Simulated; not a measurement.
# Run report: C3H8Ge, molecular dynamics

- system: C3H8Ge, SMILES C=[C](C)[GeH3]
- method: UKS r2SCAN-rvv10/6-31G*

The geometry comes from this level: PBE0-D4/def2-TZVP.

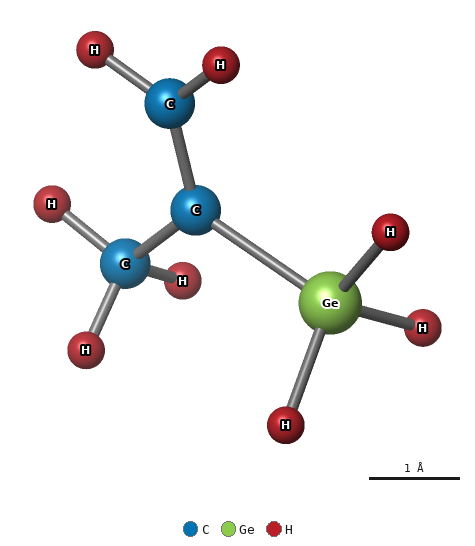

*The starting structure (ball-and-stick view, seen at a tilt). Sticks mark near contacts.*

Input:
```yaml
crystal:
  periodic: [false, false, false]
  atoms:
    - {symbol: C, position_ang: [-0.931697, 1.232911, -0.466811]}
    - {symbol: C, position_ang: [-0.227848, 0.227949, 0.044971]}
    - {symbol: C, position_ang: [-0.410170, -0.247981, 1.451701]}
    - {symbol: Ge, position_ang: [1.099426, -0.677489, -1.057541]}
    - {symbol: H, position_ang: [-0.796993, 1.575449, -1.487437]}
    - {symbol: H, position_ang: [-1.679463, 1.757585, 0.125306]}
    - {symbol: H, position_ang: [-1.175562, 0.331924, 1.974021]}
    - {symbol: H, position_ang: [0.523209, -0.171266, 2.018726]}
    - {symbol: H, position_ang: [-0.703436, -1.302492, 1.476876]}
    - {symbol: H, position_ang: [0.762866, -2.176540, -1.172281]}
    - {symbol: H, position_ang: [2.494934, -0.559792, -0.415393]}
    - {symbol: H, position_ang: [1.121735, -0.045359, -2.458138]}
basis:
  gaussian: {orbitals: "6-31G*"}
magnetization: {spin_polarized: true, initial_magnetization: 0}
hamiltonian: {xc: {name: r2SCAN}, dispersion: rvv10}
md: {timestep: 1 fs, n_steps: 30, ensemble: nve, temperature: 500, initial_velocities: maxwell_boltzmann, seed: 458}
```

Run on 4 threads of AMD EPYC, 23 GiB of memory available, shared host.

Command:
```bash
dft run in.yaml --threads 4 --pin off --events-out ev --progress --plain --max-ram 10444MiB
```

The program's output:
```
Functional definition: r2SCAN+rVV10
  name "r2SCAN+rVV10"
  cite "Furness, Kaplan, Ning, Perdew & Sun, J. Phys. Chem. Lett. 11, 8208 (2020) doi:10.1021/acs.jpclett.0c02405"
  cite "Furness, Kaplan, Ning, Perdew & Sun, J. Phys. Chem. Lett. 11, 9248 (2020) doi:10.1021/acs.jpclett.0c03077"
  cite "Vydrov & Van Voorhis, J. Chem. Phys. 133, 244103 (2010) doi:10.1063/1.3521275"
  cite "Sabatini, Gorni & de Gironcoli, Phys. Rev. B 87, 041108(R) (2013) doi:10.1103/PhysRevB.87.041108"
  cite "Ning et al., Phys. Rev. B 106, 075422 (2022) doi:10.1103/PhysRevB.106.075422"
  parent "r2scan"
  parameter k0 = 0.174
  parameter k1 = 0.065
  parameter a1 = 4.9479
  exchange = r2scan_x(k0 = k0, k1 = k1, a1 = a1)
  correlation = r2scan_c + rvv10(11.95, 0.0093)
1216 factors; their error is unknown
mean field evaluation 1: about -59739.7492 eV, gradient 3.6e1 eV
mean field evaluation 2: about -59733.7461 eV, gradient 4.9e1 eV
mean field evaluation 4: about -59746.0824 eV, gradient 3.7e0 eV
mean field evaluation 8: about -59746.0926 eV, gradient 2.6e-1 eV
mean field evaluation 16: about -59746.0928 eV, gradient 5.1e-5 eV
mean field -59746.09281282 eV, -2195.6284135149 hartree, gradient 5.1e-5 eV, S^2 0.000000; 0 other end points of the search recorded, 0 dependent functions left out
the calculation of the forces begins
reference -59746.09282520 eV, -2195.6284139697 hartree; 29, 29 occupied and 67, 67 virtual orbitals, 1216 factors
md step     0: t =     0.00 fs  T =   500.0 K  F+E_penalty+E_count = -59746.09281282 eV  E_kin = 0.646300 eV  conserved = -59745.44651282 eV  (34 SCF iters)
these checks for a lower state are left out or cut short: starts, cluster_reference, orbital_swaps, neighbouring_geometries, increment
1216 factors; their error is unknown
mean field -59746.02965725 eV, -2195.6260925906 hartree, gradient 2.2e-5 eV, S^2 0.000000; 0 other end points of the search recorded, 0 dependent functions left out
the calculation of the forces begins
reference -59746.02966968 eV, -2195.6260930472 hartree; 29, 29 occupied and 67, 67 virtual orbitals, 1216 factors
md step     1: t =     1.00 fs  T =   455.9 K  F+E_penalty+E_count = -59746.02965725 eV  E_kin = 0.589258 eV  conserved = -59745.44039887 eV  (38 SCF iters)
[... from here on the SCF iterations and repeated set-up lines of each step are left out, up to the last step ...]
md step     2: t =     2.00 fs  T =   343.1 K  F+E_penalty+E_count = -59745.87600201 eV  E_kin = 0.443512 eV  conserved = -59745.43248973 eV  (36 SCF iters)
md step     3: t =     3.00 fs  T =   249.3 K  F+E_penalty+E_count = -59745.75062926 eV  E_kin = 0.322296 eV  conserved = -59745.42833332 eV  (38 SCF iters)
md step     4: t =     4.00 fs  T =   224.4 K  F+E_penalty+E_count = -59745.71922627 eV  E_kin = 0.290036 eV  conserved = -59745.42919067 eV  (38 SCF iters)
md step     5: t =     5.00 fs  T =   257.5 K  F+E_penalty+E_count = -59745.76777728 eV  E_kin = 0.332862 eV  conserved = -59745.43491531 eV  (38 SCF iters)
md step     6: t =     6.00 fs  T =   283.2 K  F+E_penalty+E_count = -59745.80850811 eV  E_kin = 0.366126 eV  conserved = -59745.44238239 eV  (36 SCF iters)
md step     7: t =     7.00 fs  T =   231.0 K  F+E_penalty+E_count = -59745.74032522 eV  E_kin = 0.298572 eV  conserved = -59745.44175276 eV  (37 SCF iters)
md step     8: t =     8.00 fs  T =   129.8 K  F+E_penalty+E_count = -59745.59548533 eV  E_kin = 0.167818 eV  conserved = -59745.42766703 eV  (37 SCF iters)
md step     9: t =     9.00 fs  T =   115.8 K  F+E_penalty+E_count = -59745.57492194 eV  E_kin = 0.149726 eV  conserved = -59745.42519623 eV  (38 SCF iters)
md step    10: t =    10.00 fs  T =   208.1 K  F+E_penalty+E_count = -59745.70938220 eV  E_kin = 0.268969 eV  conserved = -59745.44041333 eV  (37 SCF iters)
md step    11: t =    11.00 fs  T =   267.2 K  F+E_penalty+E_count = -59745.78960074 eV  E_kin = 0.345371 eV  conserved = -59745.44422931 eV  (37 SCF iters)
md step    12: t =    12.00 fs  T =   232.3 K  F+E_penalty+E_count = -59745.73750409 eV  E_kin = 0.300228 eV  conserved = -59745.43727648 eV  (36 SCF iters)
md step    13: t =    13.00 fs  T =   163.3 K  F+E_penalty+E_count = -59745.64180985 eV  E_kin = 0.211107 eV  conserved = -59745.43070318 eV  (38 SCF iters)
md step    14: t =    14.00 fs  T =   134.5 K  F+E_penalty+E_count = -59745.60207165 eV  E_kin = 0.173816 eV  conserved = -59745.42825529 eV  (38 SCF iters)
md step    15: t =    15.00 fs  T =   175.7 K  F+E_penalty+E_count = -59745.65741662 eV  E_kin = 0.227064 eV  conserved = -59745.43035296 eV  (38 SCF iters)
md step    16: t =    16.00 fs  T =   261.6 K  F+E_penalty+E_count = -59745.77453477 eV  E_kin = 0.338094 eV  conserved = -59745.43644109 eV  (37 SCF iters)
md step    17: t =    17.00 fs  T =   323.7 K  F+E_penalty+E_count = -59745.86128640 eV  E_kin = 0.418433 eV  conserved = -59745.44285323 eV  (36 SCF iters)
md step    18: t =    18.00 fs  T =   303.3 K  F+E_penalty+E_count = -59745.83288970 eV  E_kin = 0.392098 eV  conserved = -59745.44079125 eV  (34 SCF iters)
md step    19: t =    19.00 fs  T =   240.4 K  F+E_penalty+E_count = -59745.73898268 eV  E_kin = 0.310768 eV  conserved = -59745.42821448 eV  (37 SCF iters)
md step    20: t =    20.00 fs  T =   254.9 K  F+E_penalty+E_count = -59745.75764960 eV  E_kin = 0.329518 eV  conserved = -59745.42813189 eV  (36 SCF iters)
md step    21: t =    21.00 fs  T =   344.7 K  F+E_penalty+E_count = -59745.88769451 eV  E_kin = 0.445559 eV  conserved = -59745.44213563 eV  (36 SCF iters)
md step    22: t =    22.00 fs  T =   379.1 K  F+E_penalty+E_count = -59745.93445845 eV  E_kin = 0.490057 eV  conserved = -59745.44440120 eV  (35 SCF iters)
md step    23: t =    23.00 fs  T =   314.3 K  F+E_penalty+E_count = -59745.84365272 eV  E_kin = 0.406304 eV  conserved = -59745.43734886 eV  (38 SCF iters)
md step    24: t =    24.00 fs  T =   214.5 K  F+E_penalty+E_count = -59745.70817577 eV  E_kin = 0.277220 eV  conserved = -59745.43095613 eV  (37 SCF iters)
md step    25: t =    25.00 fs  T =   152.3 K  F+E_penalty+E_count = -59745.62534639 eV  E_kin = 0.196894 eV  conserved = -59745.42845206 eV  (38 SCF iters)
md step    26: t =    26.00 fs  T =   158.1 K  F+E_penalty+E_count = -59745.63476930 eV  E_kin = 0.204415 eV  conserved = -59745.43035469 eV  (37 SCF iters)
md step    27: t =    27.00 fs  T =   209.6 K  F+E_penalty+E_count = -59745.70682726 eV  E_kin = 0.270984 eV  conserved = -59745.43584338 eV  (37 SCF iters)
md step    28: t =    28.00 fs  T =   247.0 K  F+E_penalty+E_count = -59745.76032383 eV  E_kin = 0.319273 eV  conserved = -59745.44105105 eV  (37 SCF iters)
md step    29: t =    29.00 fs  T =   224.2 K  F+E_penalty+E_count = -59745.72866458 eV  E_kin = 0.289774 eV  conserved = -59745.43889052 eV  (37 SCF iters)
these checks for a lower state are left out or cut short: starts, cluster_reference, orbital_swaps, neighbouring_geometries, increment
1216 factors; their error is unknown
mean field -59745.66184160 eV, -2195.6125756147 hartree, gradient 2.1e-5 eV, S^2 0.000000; 0 other end points of the search recorded, 0 dependent functions left out
the calculation of the forces begins
reference -59745.66185400 eV, -2195.6125760706 hartree; 29, 29 occupied and 67, 67 virtual orbitals, 1216 factors
1216 factors; their error is unknown
mean field evaluation 256: about -59745.6618 eV, gradient 1.6e-2 eV
mean field -59745.66184160 eV, -2195.6125756147 hartree, gradient 2.5e-5 eV, S^2 0.000000; 1 other end points of the search recorded, 0 dependent functions left out
the calculation of the forces begins
reference -59745.66185400 eV, -2195.6125760706 hartree; 29, 29 occupied and 67, 67 virtual orbitals, 1216 factors
md step    30: t =    30.00 fs  T =   180.6 K  F+E_penalty+E_count = -59745.66184160 eV  E_kin = 0.233393 eV  conserved = -59745.42844895 eV  (35 SCF iters)
```

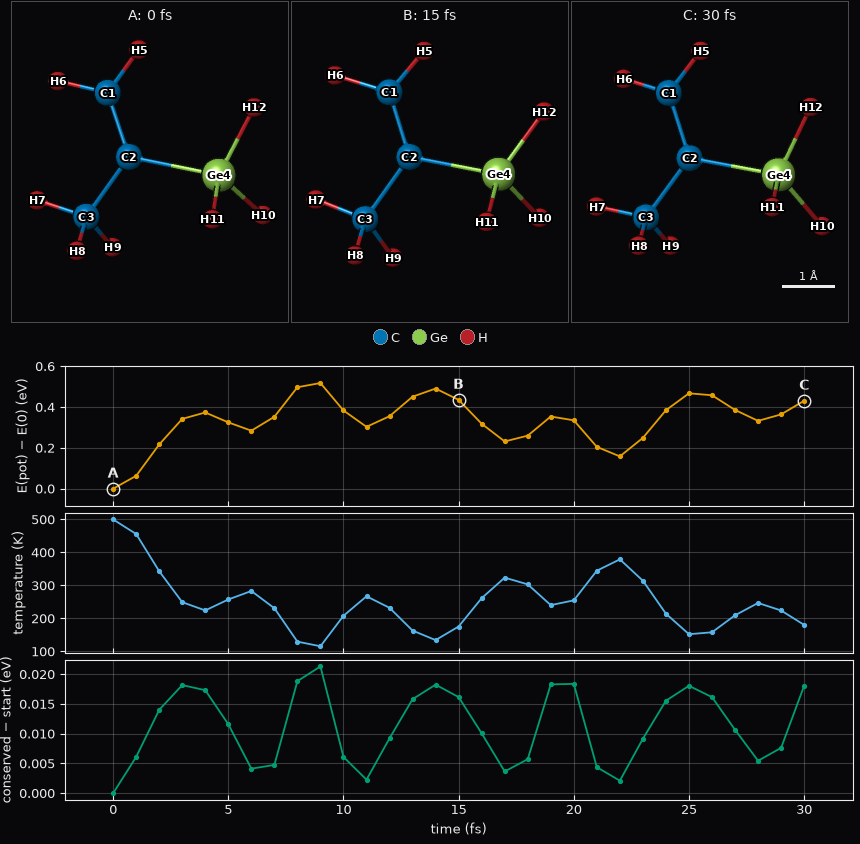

*Frames of the molecular dynamics (ball-and-stick, seen at a tilt) above the curves, on which the letters mark them.*

The trajectory kept here has 31 frames over 30 fs. The temperature starts at 500 K, ranges from 116 to 500 K and averages 249 K over the second half. The potential energy ends 0.431 eV above its first value. The conserved quantity stays within 0.021 eV. After an unweighted best fit of the last frame on the first, the root-mean-square displacement is 0.12 Å, and H11 has moved furthest (0.21 Å).

```
Total energy: -59745.66185400 eV, -2195.6125760706 hartree
Atom 0 at    -0.864763     1.248010    -0.484542 Å, force     0.590766    -1.135927    -0.757912 eV/Å
Atom 1 at    -0.258022     0.181106     0.052557 Å, force     0.108675     0.728423    -0.629919 eV/Å
Atom 2 at    -0.416297    -0.260180     1.465101 Å, force     0.803762     2.597150    -0.225816 eV/Å
Atom 3 at     1.087702    -0.673830    -1.056929 Å, force     0.750940    -0.059034     0.271886 eV/Å
Atom 4 at    -0.703825     1.572324    -1.503124 Å, force     0.178544     0.020862    -0.282671 eV/Å
Atom 5 at    -1.655974     1.718274     0.007441 Å, force    -1.247870     1.113916     1.131095 eV/Å
Atom 6 at    -1.173777     0.237634     2.063986 Å, force    -0.247209     0.699177    -0.100329 eV/Å
Atom 7 at     0.559717    -0.090341     1.925968 Å, force     0.053783    -0.365133     0.492264 eV/Å
Atom 8 at    -0.685784    -1.239009     1.485863 Å, force    -0.392784    -3.524568     0.278102 eV/Å
Atom 9 at     0.980812    -2.235059    -1.017619 Å, force    -0.088337     0.405020    -0.275856 eV/Å
Atom 10 at     2.522679    -0.338355    -0.570492 Å, force    -0.054505    -0.159690     0.353381 eV/Å
Atom 11 at     1.183146     0.044002    -2.413205 Å, force    -0.455764    -0.320197    -0.254224 eV/Å
Dipole moment:    -0.160818    -0.001010     0.122536 e Å
```

Trajectory as extended XYZ (Å, eV, eV/Å), 8 of the 31 frames kept, from step=0 to step=30:
```
12
Properties=species:S:1:pos:R:3:forces:R:3 step=0 time_fs=0.0 energy=-59746.09281 temperature=500.0
C    -0.9317    1.2329   -0.4668   -0.2296   0.3497  -0.2122
C    -0.2278    0.2279    0.0450    0.3650  -0.3913  -0.0063
C    -0.4102   -0.2480    1.4517    0.0152  -0.0329   0.0358
Ge    1.0994   -0.6775   -1.0575   -0.0550   0.0311   0.0584
H    -0.7970    1.5754   -1.4874   -0.0016   0.0670  -0.1382
H    -1.6795    1.7576    0.1253   -0.1181   0.0890   0.0810
H    -1.1756    0.3319    1.9740   -0.1153   0.0797   0.0927
H     0.5232   -0.1713    2.0187    0.1282   0.0014   0.0973
H    -0.7034   -1.3025    1.4769   -0.0401  -0.1534   0.0228
H     0.7629   -2.1765   -1.1723    0.0033  -0.0426  -0.0093
H     2.4949   -0.5598   -0.4154    0.0423  -0.0065   0.0083
H     1.1217   -0.0454   -2.4581    0.0056   0.0088  -0.0304
12
Properties=species:S:1:pos:R:3:forces:R:3 step=4 time_fs=4.0 energy=-59745.71923 temperature=224.4
C    -0.9347    1.2371   -0.4840   -0.1366   0.5401   1.0348
C    -0.2281    0.2089    0.0494   -0.7556   0.6223  -0.4191
C    -0.3976   -0.2660    1.4685   -1.5290  -1.0247   0.3873
Ge    1.1006   -0.6720   -1.0595   -0.2288  -0.0920   0.3797
H    -0.7631    1.5514   -1.5186   -0.1154   0.0182   0.1862
H    -1.6354    1.9102    0.1328    0.8361  -1.2122  -0.8532
H    -1.2036    0.3164    1.9763    0.4399  -0.0591  -0.2575
H     0.5362   -0.0777    2.0365   -0.3178  -0.7246  -0.0312
H    -0.8274   -1.3847    1.5341    1.5329   2.1114  -0.1298
H     0.7382   -2.1332   -1.1800   -0.0524  -0.6809   0.1065
H     2.4494   -0.5803   -0.3193    0.1084   0.0780  -0.2385
H     1.0550   -0.1969   -2.5041    0.2184   0.4235  -0.1653
12
Properties=species:S:1:pos:R:3:forces:R:3 step=9 time_fs=9.0 energy=-59745.57492 temperature=115.8
C    -0.9333    1.2440   -0.4933    2.2235  -1.8229  -0.3656
C    -0.2413    0.1960    0.0477   -0.8078   0.7107  -0.3145
C    -0.4014   -0.2929    1.4923    0.6368   4.2784  -1.1479
Ge    1.1013   -0.6658   -1.0612   -0.7622  -1.2447  -0.0869
H    -0.7419    1.5248   -1.5267   -0.0278   0.0273  -0.0990
H    -1.4977    1.9367    0.0477   -1.3985   0.8122   1.1527
H    -1.1791    0.3099    1.9488   -0.3051   0.4375   0.3239
H     0.5059   -0.1000    2.0599    0.3476  -0.3414   0.1906
H    -0.7387   -1.2407    1.5859   -0.6632  -3.6570   0.0741
H     0.7066   -2.1884   -1.1643    0.2633   0.2669   0.2246
H     2.4155   -0.5895   -0.2525    0.1437   0.1112  -0.4091
H     1.0197   -0.3015   -2.5757    0.3495   0.4219   0.4573
12
Properties=species:S:1:pos:R:3:forces:R:3 step=13 time_fs=13.0 energy=-59745.64181 temperature=163.3
C    -0.9085    1.2333   -0.5005   -0.6055   1.4494   0.9483
C    -0.2626    0.1949    0.0423    0.4207  -0.4998   0.5018
C    -0.4042   -0.2773    1.4999   -0.6760  -1.2861  -0.3026
Ge    1.1001   -0.6635   -1.0625   -0.8727  -1.5398   0.1567
H    -0.7333    1.5078   -1.5387   -0.0426   0.0734  -0.0390
H    -1.5353    1.9948    0.0894    0.5423  -1.3841  -0.7073
H    -1.1853    0.3556    1.9650    0.1606  -0.4778   0.1297
H     0.5170   -0.1836    2.0982    0.0257   0.2001  -0.2965
H    -0.6780   -1.4357    1.6162    0.2863   2.3990  -0.5210
H     0.7193   -2.2081   -1.1164    0.2910   0.4967   0.1331
H     2.4131   -0.5778   -0.2656    0.2069   0.1526  -0.3151
H     1.0483   -0.3114   -2.5703    0.2632   0.4162   0.3118
12
Properties=species:S:1:pos:R:3:forces:R:3 step=17 time_fs=17.0 energy=-59745.86129 temperature=323.7
C    -0.8878    1.2362   -0.4988   -0.1451   0.4471  -0.5058
C    -0.2790    0.1885    0.0425    1.1825  -0.7201   0.6328
C    -0.4128   -0.2712    1.5023    0.5649  -0.2700  -0.3965
Ge    1.0972   -0.6643   -1.0634   -0.4576  -0.7650   0.8419
H    -0.7307    1.5004   -1.5522   -0.0392   0.0339   0.2926
H    -1.5312    1.8947    0.0627   -0.5236   0.1974   0.2673
H    -1.1766    0.3432    2.0048    0.0393  -0.4125   0.1237
H     0.5341   -0.2363    2.0952   -0.2603   0.6338  -0.5341
H    -0.5977   -1.3688    1.5784   -0.6328   0.5833  -0.2615
H     0.7733   -2.1649   -1.0493    0.0668  -0.2844  -0.0609
H     2.4410   -0.5431   -0.3261    0.1524   0.1648  -0.1522
H     1.1158   -0.2575   -2.5231    0.0526   0.3917  -0.2473
12
Properties=species:S:1:pos:R:3:forces:R:3 step=21 time_fs=21.0 energy=-59745.88769 temperature=344.7
C    -0.8691    1.2446   -0.5009   -0.4837  -0.5062   0.5818
C    -0.2813    0.1745    0.0500    0.8574   0.5521  -0.0576
C    -0.4149   -0.2625    1.4987    0.4662   1.2144  -1.1140
Ge    1.0933   -0.6668   -1.0627    0.2269  -0.0642   0.7005
H    -0.7321    1.5024   -1.5372    0.0884   0.2400  -0.3537
H    -1.5984    1.8086    0.0669   -0.2502   0.3738   0.0914
H    -1.1668    0.2760    2.0639   -0.3552   0.2578   0.0694
H     0.5291   -0.2009    2.0247    0.5674   0.3773   0.1976
H    -0.6150   -1.2880    1.5040   -0.7664  -2.0198   0.1703
H     0.8393   -2.1594   -0.9913   -0.0343  -0.5644  -0.2439
H     2.4896   -0.4843   -0.4105   -0.0909   0.0852  -0.0201
H     1.1906   -0.1479   -2.5023   -0.2257   0.0540  -0.0218
12
Properties=species:S:1:pos:R:3:forces:R:3 step=26 time_fs=26.0 energy=-59745.63477 temperature=158.1
C    -0.8575    1.2484   -0.4948   -1.3830  -0.1105   0.3357
C    -0.2702    0.1677    0.0573    0.1453   1.4311  -0.8389
C    -0.4127   -0.2450    1.4789   -0.5072  -2.5888   0.4088
Ge    1.0893   -0.6703   -1.0598    0.7665  -0.3645   0.2128
H    -0.7206    1.5433   -1.5502    0.0192  -0.0867   0.5556
H    -1.6898    1.7601    0.0668    0.9081  -0.1473  -0.5080
H    -1.1942    0.2287    2.1215    0.4087   0.2131  -0.7629
H     0.5881   -0.0995    1.9585   -0.6963  -0.5385   0.0445
H    -0.7304   -1.4039    1.4552    1.0709   2.1755   0.4459
H     0.9180   -2.2364   -0.9728    0.0112   0.5120  -0.3647
H     2.5287   -0.3961   -0.5167   -0.2437  -0.0924   0.1981
H     1.2311   -0.0082   -2.4731   -0.4997  -0.4030   0.2730
12
Properties=species:S:1:pos:R:3:forces:R:3 step=30 time_fs=30.0 energy=-59745.66184 temperature=180.6
C    -0.8648    1.2480   -0.4845    0.5908  -1.1359  -0.7579
C    -0.2580    0.1811    0.0526    0.1087   0.7284  -0.6299
C    -0.4163   -0.2602    1.4651    0.8038   2.5972  -0.2258
Ge    1.0877   -0.6738   -1.0569    0.7509  -0.0590   0.2719
H    -0.7038    1.5723   -1.5031    0.1785   0.0209  -0.2827
H    -1.6560    1.7183    0.0074   -1.2479   1.1139   1.1311
H    -1.1738    0.2376    2.0640   -0.2472   0.6992  -0.1003
H     0.5597   -0.0903    1.9260    0.0538  -0.3651   0.4923
H    -0.6858   -1.2390    1.4859   -0.3928  -3.5246   0.2781
H     0.9808   -2.2351   -1.0176   -0.0883   0.4050  -0.2759
H     2.5227   -0.3384   -0.5705   -0.0545  -0.1597   0.3534
H     1.1831    0.0440   -2.4132   -0.4558  -0.3202  -0.2542
```

Key numbers:

- outcome: finished
- mean temperature over the second half: 249 K
- trajectory: 30 steps, 30 fs
- ensemble: nve
- temperature in the input: 500 K
- time step: 1 fs
- potential energy (last step): −59745.6619 eV
- SCF solution under orbital rotations (last step): stable
- largest force (length of the vector) (last step): 3.557 eV/Å
- dipole moment (last step): 0.97 D
- wall time: 1.9 min (CPU time 7.4 min)
- peak memory: 0.27 GiB

Notes:

So short a trajectory is not equilibrated.
